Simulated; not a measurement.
## KAsF6 (R-3): V_K, q = −1

Wanted: the geometry of V_K at charge −1 in KAsF6 (R-3), and the states that it brings. We take a cell of 64 host atoms with 1 K taken out.

Calculated with an electronic-structure code; plane-wave PAW DFT, PBEsol; relaxation and single points of a defect supercell at fixed charge in a uniform background.

**1. Starting point**

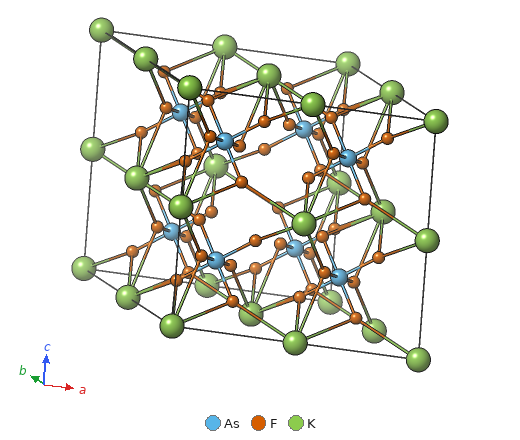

The cell as given, slightly off an axis (arsenic blue, fluorine orange, potassium green). Some periodic images of atoms are drawn too.

The cell holds 63 atoms: 8 As, 48 F and 7 K. Cell: a = 9.871 Å, b = 9.871 Å, c = 9.871 Å, α = 98.2°, β = 98.2°, γ = 98.2°. It derives from KAsF6 (space group R-3). Nearest the centre at fractional (0.250, 0.250, 0.250): F7 at 2.91 Å, F2 at 2.91 Å, F5 at 2.91 Å, F3 at 2.91 Å, F6 at 2.91 Å, F4 at 2.91 Å, F39 at 2.95 Å, F22 at 2.95 Å. The cell carries charge −1.

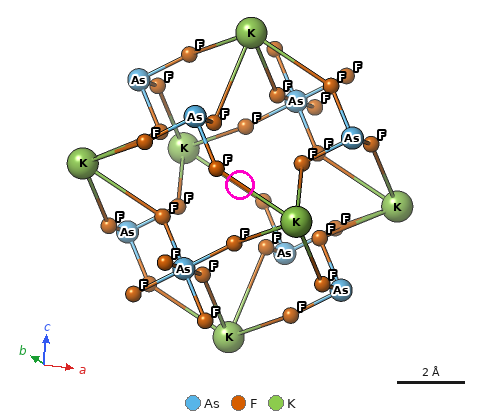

The atoms within 5 Å of the centre. A ring marks the centre wherever it is empty.

Known beforehand: the electronic dielectric constant, (1.98, 1.98, 2.03), and the static one, (8.00, 8.00, 5.61), from a response run on this crystal (DFPT, PBEsol) at that run's own cell.

The cell's shortest repeat is 9.9 Å.

**2. Geometry, PBEsol**

Each atom starts 0.05 Å or so off its site in a random direction: a symmetric start keeps its symmetry, and would miss off-centre moves and Jahn–Teller distortions. Forces are taken at one point at (¼, ¼, ¼). The cell holds 1 electron more than the neutral one, with a uniform background that keeps it neutral on the whole.

qm1.relax/input.yaml reads:

```yaml
crystal:
  lattice:
    - [7.45954646, 4.30677116, 4.82164647]
    - [-7.45954646, 4.30677116, 4.82164647]
    - [0.0, -8.61354232, 4.82164647]
  atoms:
    - { symbol: As, position: [0.0, 0.0, 0.0] }
    - { symbol: F, position: [0.13879414, 0.46220658, 0.11197573] }
    - { symbol: F, position: [0.11197573, 0.13879414, 0.46220658] }
    - { symbol: F, position: [0.03779342, 0.38802427, 0.36120586] }
    - { symbol: F, position: [0.38802427, 0.36120586, 0.03779342] }
    - { symbol: F, position: [0.36120586, 0.03779342, 0.38802427] }
    - { symbol: F, position: [0.46220658, 0.11197573, 0.13879414] }
    - { symbol: K, position: [0.25, 0.25, 0.75] }
    - { symbol: As, position: [0.0, 0.0, 0.5] }
    - { symbol: F, position: [0.13879414, 0.46220658, 0.61197573] }
    - { symbol: F, position: [0.11197573, 0.13879414, 0.96220658] }
    - { symbol: F, position: [0.03779342, 0.38802427, 0.86120586] }
    - { symbol: F, position: [0.38802427, 0.36120586, 0.53779342] }
    - { symbol: F, position: [0.36120586, 0.03779342, 0.88802427] }
    - { symbol: F, position: [0.46220658, 0.11197573, 0.63879414] }
    - { symbol: K, position: [0.25, 0.75, 0.25] }
    - { symbol: As, position: [0.0, 0.5, 0.0] }
    - { symbol: F, position: [0.13879414, 0.96220658, 0.11197573] }
    - { symbol: F, position: [0.11197573, 0.63879414, 0.46220658] }
    - { symbol: F, position: [0.03779342, 0.88802427, 0.36120586] }
    - { symbol: F, position: [0.38802427, 0.86120586, 0.03779342] }
    - { symbol: F, position: [0.36120586, 0.53779342, 0.38802427] }
    - { symbol: F, position: [0.46220658, 0.61197573, 0.13879414] }
    - { symbol: K, position: [0.25, 0.75, 0.75] }
    - { symbol: As, position: [0.0, 0.5, 0.5] }
    - { symbol: F, position: [0.13879414, 0.96220658, 0.61197573] }
    - { symbol: F, position: [0.11197573, 0.63879414, 0.96220658] }
    - { symbol: F, position: [0.03779342, 0.88802427, 0.86120586] }
    - { symbol: F, position: [0.38802427, 0.86120586, 0.53779342] }
    - { symbol: F, position: [0.36120586, 0.53779342, 0.88802427] }
    - { symbol: F, position: [0.46220658, 0.61197573, 0.63879414] }
    - { symbol: K, position: [0.75, 0.25, 0.25] }
    - { symbol: As, position: [0.5, 0.0, 0.0] }
    - { symbol: F, position: [0.63879414, 0.46220658, 0.11197573] }
    - { symbol: F, position: [0.61197573, 0.13879414, 0.46220658] }
    - { symbol: F, position: [0.53779342, 0.38802427, 0.36120586] }
    - { symbol: F, position: [0.88802427, 0.36120586, 0.03779342] }
    - { symbol: F, position: [0.86120586, 0.03779342, 0.38802427] }
    - { symbol: F, position: [0.96220658, 0.11197573, 0.13879414] }
    - { symbol: K, position: [0.75, 0.25, 0.75] }
    - { symbol: As, position: [0.5, 0.0, 0.5] }
    - { symbol: F, position: [0.63879414, 0.46220658, 0.61197573] }
    - { symbol: F, position: [0.61197573, 0.13879414, 0.96220658] }
    - { symbol: F, position: [0.53779342, 0.38802427, 0.86120586] }
    - { symbol: F, position: [0.88802427, 0.36120586, 0.53779342] }
    - { symbol: F, position: [0.86120586, 0.03779342, 0.88802427] }
    - { symbol: F, position: [0.96220658, 0.11197573, 0.63879414] }
    - { symbol: K, position: [0.75, 0.75, 0.25] }
    - { symbol: As, position: [0.5, 0.5, 0.0] }
    - { symbol: F, position: [0.63879414, 0.96220658, 0.11197573] }
    - { symbol: F, position: [0.61197573, 0.63879414, 0.46220658] }
    - { symbol: F, position: [0.53779342, 0.88802427, 0.36120586] }
    - { symbol: F, position: [0.88802427, 0.86120586, 0.03779342] }
    - { symbol: F, position: [0.86120586, 0.53779342, 0.38802427] }
    - { symbol: F, position: [0.96220658, 0.61197573, 0.13879414] }
    - { symbol: K, position: [0.75, 0.75, 0.75] }
    - { symbol: As, position: [0.5, 0.5, 0.5] }
    - { symbol: F, position: [0.63879414, 0.96220658, 0.61197573] }
    - { symbol: F, position: [0.61197573, 0.63879414, 0.96220658] }
    - { symbol: F, position: [0.53779342, 0.88802427, 0.86120586] }
    - { symbol: F, position: [0.88802427, 0.86120586, 0.53779342] }
    - { symbol: F, position: [0.86120586, 0.53779342, 0.88802427] }
    - { symbol: F, position: [0.96220658, 0.61197573, 0.63879414] }
  host:
    repeats: [2, 2, 2]
    atoms:
      - { symbol: K, position: [0.5, 0.5, 0.5] }
      - { symbol: As, position: [0.0, 0.0, 0.0] }
      # ... 6 more atoms of the perfect host
total_charge: -1
basis:
  ecutwfc: 420
  xc_grid: 2
hamiltonian:
  xc: pbesol
kpoints:
  mp_grid: { grid: [1, 1, 1], shift: [0.25, 0.25, 0.25] }
scf:
  occupations: { method: fixed }
  max_iter: 60
output:
  forces: true
  charged_corrections:
    epsilon: [1.98, 1.98, 2.03]
    static_epsilon: [8.0, 8.0, 5.61]
    defect_position: [0.25, 0.25, 0.25]
relax:
  f_tol: 0.02
  max_steps: 80
  random_displacement: { amplitude: 0.05, seed: 2523 }
checkpoint:
  write: "../qm1.relax.run"
  compress: false
  write_wavefunctions: true
  write_every: 100000
```

The run is started by

```console
$ dft run input.yaml --threads 4 --pin off --max-ram 7536MiB --backend cpu --events-out ev --progress --plain --runs-dir out
```

Numbers of over 12 decimals in the logs are rounded to 6 here.

What it wrote:

```text
[... repeated set-up lines and file paths are left out, and long positions are rounded to six places ...]
Engine: dft, aarch64-unknown-linux-gnu
Pseudopotentials: kind: paw
Pseudopotential: As, paw, valence charge 15, recommended cutoff 420 eV (normal), As.paw
Pseudopotential: F, paw, valence charge 7, recommended cutoff 420 eV (normal), F.paw
Pseudopotential: K, paw, valence charge 9, recommended cutoff 420 eV (normal), K.paw
Functional definition: PBEsol
  exchange = pbesol_x
  correlation = pbesol_c
Crystal: 63 atoms, lattice volume = 929.417 Å³
Basis set: ecut = 420 eV, 18215 PW (Γ), exchange–correlation on 144×144×144 points (8 copies of the dense FFT grid, shifted against one another)
Bands: 323, of which v1, the nominal top of the filled ones, is band 260 counted from 1 (259 counted from 0)
Symmetry: 1 space group operations
k-points: 1
Non-local potential: As, projectors of the file, l = 0: 2, l = 1: 2, l = 2: 3, l = 3: 1
Non-local potential: F, projectors of the file, l = 0: 2, l = 1: 2, l = 2: 1
Non-local potential: K, projectors of the file, l = 0: 3, l = 1: 2, l = 2: 2
PAW form: soft (Blöchl's): semilocal exchange-correlation on the pseudo side does not see the compensation charge
PAW frozen core: As, regenerated for the run's functional, and the local potential with it (the file was generated under x = pbe(κ = 0.804, μ = 0.219515), c = pbe(β = 0.066725))
PAW frozen core: F, regenerated for the run's functional, and the local potential with it (the file was generated under x = pbe(κ = 0.804, μ = 0.219515), c = pbe(β = 0.066725))
PAW frozen core: K, regenerated for the run's functional, and the local potential with it (the file was generated under x = pbe(κ = 0.804, μ = 0.219515), c = pbe(β = 0.066725))
PAW one-centre angular grid: As, 590 points (default); XC on 64 Gauss nodes
PAW one-centre angular grid: F, 110 points (default); XC on 64 Gauss nodes
PAW one-centre angular grid: K, 110 points (default); XC on 64 Gauss nodes
Initial density: superposition of atomic densities (neutral atoms scaled as one to the charged cell's electrons: chi_scale 0, normalization atom), corrected by the library's trained network
Initial wavefunctions: pseudopotential atomic-orbital guess
Functional: x = pbesol(κ = 0.804, μ = 0.123457), c = pbesol(β = 0.046)
SCF iter   1: F=—  HF=-87552.168520 eV  |F-HF|=—  |Δ(HF+E_count)|=         —  Δρ=1.54e-2  dr2=1.25e0  ethr=1.77e-3  ⟨swp⟩=4.0  Hψ=977  notcnv=0  defer=57
preconditioner: auto → Resta (q_TF=auto, 2.477 Å⁻¹)  ε∞=2.9  [insulator: Δε(μ)=5.154 eV  Ē_g=18.571 eV  n_scr=230 (ndim 8)  ℏωp=25.5 eV  f_vac=0.236  ε∞_Penn≈2.9]
SCF iter   2: F=—  HF=-87551.767586 eV  |F-HF|=—  |Δ(HF+E_count)|=   4.01e-1  Δρ=2.17e-3  dr2=4.23e-2  ethr=2.41e-4  ⟨swp⟩=2.0  Hψ=493  notcnv=0  defer=60
SCF iter   3: F=—  HF=-87551.762276 eV  |F-HF|=—  |Δ(HF+E_count)|=   5.31e-3  Δρ=1.09e-3  dr2=1.03e-2  ethr=8.13e-6  ⟨swp⟩=2.0  Hψ=524  notcnv=0  defer=61
SCF iter   4: F=—  HF=-87551.762261 eV  |F-HF|=—  |Δ(HF+E_count)|=   1.52e-5  Δρ=3.12e-4  dr2=7.48e-4  ethr=1.98e-6  ⟨swp⟩=2.0  Hψ=530  notcnv=0  defer=61
SCF iter   5: F=—  HF=-87551.762894 eV  |F-HF|=—  |Δ(HF+E_count)|=   6.33e-4  Δρ=9.99e-5  dr2=7.57e-5  ethr=1.44e-7  ⟨swp⟩=2.0  Hψ=528  notcnv=0  defer=55
SCF iter   6: F=—  HF=-87551.762959 eV  |F-HF|=—  |Δ(HF+E_count)|=   6.49e-5  Δρ=7.71e-5  dr2=3.49e-5  ethr=1.92e-9  ⟨swp⟩=4.0  Hψ=1052  notcnv=0
SCF iter   7: F=-87551.762951 eV  HF=-87551.762952 eV  |F-HF|=1.66e-6  |Δ(HF+E_count)|=   6.79e-6  Δρ=1.61e-5  dr2=2.26e-6  ethr=1.92e-9  ⟨swp⟩=3.0  Hψ=1091  notcnv=0
SCF 1 converged in 7 iterations: F = -87551.762951 eV  dr2 = 2.26e-6
  greatest PAW one-centre occupation: 1.000 electrons in one spin orbital (limit 2), on the As atom at site 24 (counted from 0), in its partial waves of l = 2
relax step   1: F+E_penalty+E_count = -87551.76295071 eV  Δ(F+E_penalty+E_count) = +0.000e0 eV  max|allowed force component| = 3.043e0 eV/Å  Δτ_max = 0.0000 Å  (7 SCF iters, dr2 threshold 1.00e-5 eV, accepted)
[... the SCF cycles and remarks between the steps are left out from here to the last step ...]
relax step   2: F+E_penalty+E_count = -87552.59969386 eV  Δ(F+E_penalty+E_count) = -8.367e-1 eV  max|allowed force component| = 1.680e0 eV/Å  Δτ_max = 0.1947 Å  (7 SCF iters, dr2 threshold 1.00e-4 eV, accepted)
relax step   3: F+E_penalty+E_count = -87552.93139836 eV  Δ(F+E_penalty+E_count) = -3.317e-1 eV  max|allowed force component| = 4.734e-1 eV/Å  Δτ_max = 0.0934 Å  (6 SCF iters, dr2 threshold 1.00e-4 eV, accepted)
relax step   4: F+E_penalty+E_count = -87552.98106374 eV  Δ(F+E_penalty+E_count) = -4.967e-2 eV  max|allowed force component| = 8.418e-3 eV/Å  Δτ_max = 0.0866 Å  (7 SCF iters, dr2 threshold 1.78e-5 eV, accepted)
relax step   5: F+E_penalty+E_count = -87552.98106444 eV  Δ(F+E_penalty+E_count) = -6.993e-7 eV  max|allowed force component| = 8.035e-3 eV/Å  Δτ_max = 0.0000 Å  (4 SCF iters, accepted)
relax step   6: F+E_penalty+E_count = -87552.98273591 eV  Δ(F+E_penalty+E_count) = -1.671e-3 eV  max|allowed force component| = 2.223e-2 eV/Å  Δτ_max = 0.0281 Å  (8 SCF iters, accepted)
relax step   7: F+E_penalty+E_count = -87552.98302912 eV  Δ(F+E_penalty+E_count) = -2.932e-4 eV  max|allowed force component| = 1.599e-2 eV/Å  Δτ_max = 0.0098 Å  (6 SCF iters, dr2 threshold 4.50e-7 eV, accepted)
iter 1 solved again at ethr=3.97e-11 eV; its pass at ethr=3.10e-3 eV (dr2=2.06e-7 eV) is discarded
SCF iter   1: F=—  HF=-87552.983226 eV  |F-HF|=—  |Δ(HF+E_count)|=         —  Δρ=5.72e-6  dr2=2.06e-7  ethr=3.97e-11  ⟨swp⟩=1.0  Hψ=795  notcnv=0  defer=55
SCF iter   2: F=—  HF=-87552.983029 eV  |F-HF|=—  |Δ(HF+E_count)|=   1.97e-4  Δρ=2.17e-6  dr2=4.53e-8  ethr=1.92e-11  ⟨swp⟩=2.0  Hψ=1027  notcnv=0
SCF iter   3: F=-87552.983029 eV  HF=-87552.983029 eV  |F-HF|=1.11e-8  |Δ(HF+E_count)|=   1.06e-8  Δρ=1.14e-6  dr2=1.70e-8  ethr=8.72e-12  ⟨swp⟩=2.0  Hψ=808  notcnv=0
SCF 8 converged in 3 iterations: F = -87552.983029 eV  dr2 = 1.70e-8
relax step   8: F+E_penalty+E_count = -87552.98302921 eV  Δ(F+E_penalty+E_count) = -9.254e-8 eV  max|allowed force component| = 1.597e-2 eV/Å  Δτ_max = 0.0000 Å  (3 SCF iters, accepted)
NSCF: frozen V_eff on 1 k-points
the band table was solved once a step of the walk had ended and its energy, with any forces and stress, was formed, with the checks that follow a solve (1350 applications of the Hamiltonian). They found nothing against the state; [...]
SCF converged after 3 iterations
Free energy (F): -87552.983029 eV
Harris-Foulkes:  -87552.983029 eV  (|F-HF|=1.11e-8)
Internal energy: -87552.983029 eV  (E = F + TS)
E sigma→0 (E₀):  -87552.983029 eV
Fermi energy:    0.209142 eV
--- Per-component energies (eV) ---
  E_band       = -6075.904463
  E_kinetic    = 12501.728632
  E_local      = -60503.314680  (includes V_loc(G=0)·N_el)
  E_nonlocal   = -1640.802892
  E_hartree    = 25915.464332
  E_xc         = -5314.753796
  E_vxc        = -6620.196000  (∫ρ·V_xc dr)
  E_paw        = -29050.687290  (= ΣΔE_a)
  E_vpaw       = -1644.346096  (= ΣTr[D̂ρ^β])
  E_aug_tail   = 0.097350  (compensation charges beyond the density's cutoff)
  E_ewald      = -29471.238557
  E_core_change = 10.523872  (= ΣΔE_core)
  E_smearing   = -0.000000  (= −TS)
  E_closure    = -0.000000  (closes the sum)
  E_deformation_potential = -10.571002  (in the stress; not in F)
  Σ components = -87552.983029   (vs F -87552.983029, Δ=0.00e0)
--- Forces (eV/Å), atoms counted from 1 ---
  atom   1  As     0.00465644    -0.00144691     0.00240206
  atom   2  F     -0.00014384     0.00030221     0.00054622
  atom   3  F     -0.00109112    -0.00038263    -0.00236372
  atom   4  F     -0.00045274     0.00241446    -0.00046432
  atom   5  F     -0.00152910    -0.00228321    -0.00094354
  atom   6  F     -0.00270742    -0.00000850    -0.00291660
  atom   7  F      0.00222319    -0.00260349    -0.00126891
  [... 3 atoms left out ...]
  atom  11  F     -0.00083186    -0.00005082    -0.00078158
  [... 1 atom left out ...]
  atom  13  F      0.00017691    -0.00219691     0.00105540
  [... 4 atoms left out ...]
  atom  18  F     -0.00131448     0.00074794     0.00053052
  [... 3 atoms left out ...]
  atom  22  F      0.00055506    -0.00010927    -0.00086270
  [... 41 atoms left out ...]
  max |Σ_I F_I| component: 8.66e-5 eV/Å
--- Charged-cell corrections in eV (Makov–Payne, q = -1.000 e, ε = [8.000, 8.000, 5.610]) ---
  F (periodic)     = -87552.983029  (uncorrected; the corrections below are reported, never added to it)
  E_corr1          = +0.294588  (monopole, q²α_M/2ε̄L, of the cell on which ε is isotropic)
  F Makov-Payne    = -87552.688441  (F + E_corr1; no measured alignment; for a localised charge, not one spread in a band: unchecked)
  no potential alignment in this run, which stands beside a crystal: run the host's input off dft write-host-input, and read the two finished runs by dft place-levels (neither reads a slab, a wire or a sheet, whose cell leaves a vacuum)
--- Band table (eV) ---
  k-point 0: bands = ["-34.9691", "-34.9682", "-34.9668", "-34.9661", [... 315 left out ...] "12.9992", "13.0374", "13.0378", "13.0528"]
--- Relaxed structure (8 steps of the walk, 8 accepted, 0 SCFs on fresh bases) ---
  F+E_penalty+E_count = -87552.98302921 eV   max|allowed force component| = 1.597e-2 eV/Å
  atoms:
    - { symbol: As, position: [-0.003721, -0.005258, -0.004318] }
    - { symbol: F, position: [0.139382, 0.466950, 0.110472] }
    - { symbol: F, position: [0.110501, 0.138536, 0.468395] }
    - { symbol: F, position: [0.031801, 0.388829, 0.361239] }
    - { symbol: F, position: [0.389946, 0.359870, 0.031587] }
    - { symbol: F, position: [0.360825, 0.031274, 0.388947] }
    - { symbol: F, position: [0.468675, 0.109660, 0.138497] }
    [... 3 atoms left out ...]
    - { symbol: F, position: [0.105146, 0.130748, 0.952690] }
    [... 1 atom left out ...]
    - { symbol: F, position: [0.394888, 0.367564, 0.546646] }
    [... 4 atoms left out ...]
    - { symbol: F, position: [0.132455, 0.951813, 0.104430] }
    [... 3 atoms left out ...]
    - { symbol: F, position: [0.367873, 0.546773, 0.395208] }
    [... 41 atoms left out ...]
```

The job ended after 88 s (4 threads of Arm Neoverse V2, shared host; peak memory 2.1 GiB; 5.6 min of CPU time).

Relaxation path:

```tsv
step	energy less that of the first step (eV)	largest force component (eV/Å)
1	0.0000	3.0426
2	-0.8367	1.6796
3	-1.1684	0.4734
4	-1.2181	0.0084
5	-1.2181	0.0080
6	-1.2198	0.0222
7	-1.2201	0.0160
8	-1.2201	0.0160
```

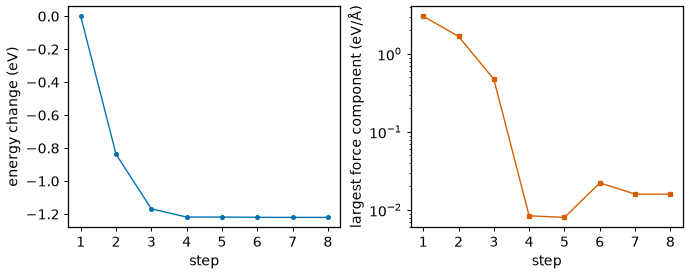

Energy and largest force along the relaxation.

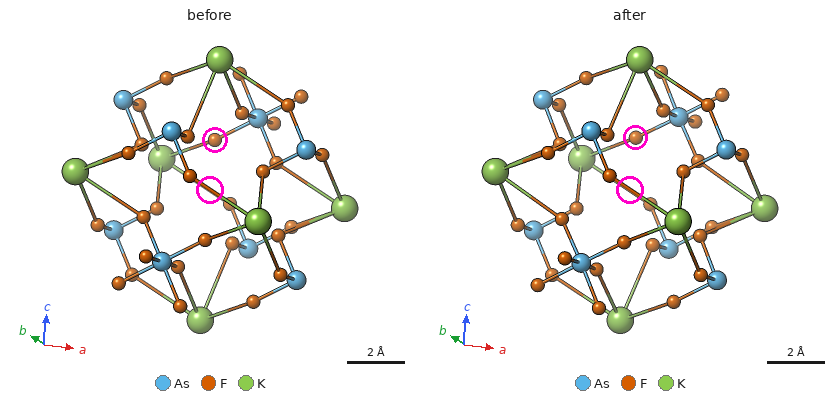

Before and after: the atoms that start within 5 Å of the centre. F22, which moves most, is ringed if it is among them. A ring with no atom in it marks the empty centre.

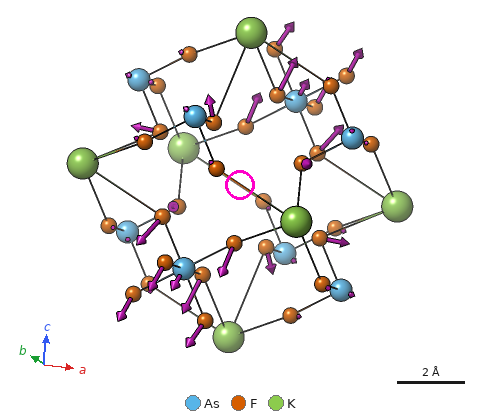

Displacements in the relaxation from the typed sites near the centre, exaggerated, the mean shift taken out; the longest in the cell stands for 0.12 Å. A ring marks the centre wherever it is empty.

The atoms that moved most (Å, from the sites as typed, ahead of the random displacement, the mean shift of all atoms taken out):

```tsv
atom	dx	dy	dz	length
F22	-0.024	0.007	0.114	0.117
F18	0.024	-0.006	-0.113	0.115
F11	0.002	0.019	-0.113	0.115
F36	0.009	0.012	0.112	0.113
F13	-0.003	-0.018	0.111	0.112
F39	-0.009	-0.011	-0.111	0.112
F28	0.000	-0.003	-0.092	0.092
F51	-0.004	-0.006	0.092	0.092
```

The largest force component ends at 0.0160 eV/Å, within the tolerance of 0.02 eV/Å. The energy fell by 1.22 eV, counted from the randomly displaced start.

Neighbours of the ideal centre at the end:

```tsv
atom	distance (Å)
F2	2.958
F4	2.968
F5	2.970
F6	2.971
F3	2.974
F7	2.980
F13	3.056
F36	3.056
F22	3.058
F39	3.059
F11	3.064
F18	3.071
```

[end of part 1 of 2]

[Logs are printed without paths, hosts, clocks, repeated set-up lines and the standing remarks that a program may print on its own settings, such as how far it seeks lower states.]

[Hosts, paths, dates, database ids (printed as entryN), source tags and the programs' standing remarks are cut or masked in the printed files.]

[A defect's name tells the site on which it was built; relaxed atoms can leave that site.]

[For some hosts the program warned that the k-mesh of the response run may be too coarse for force constants and the static dielectric constant; such warnings are not shown here.]
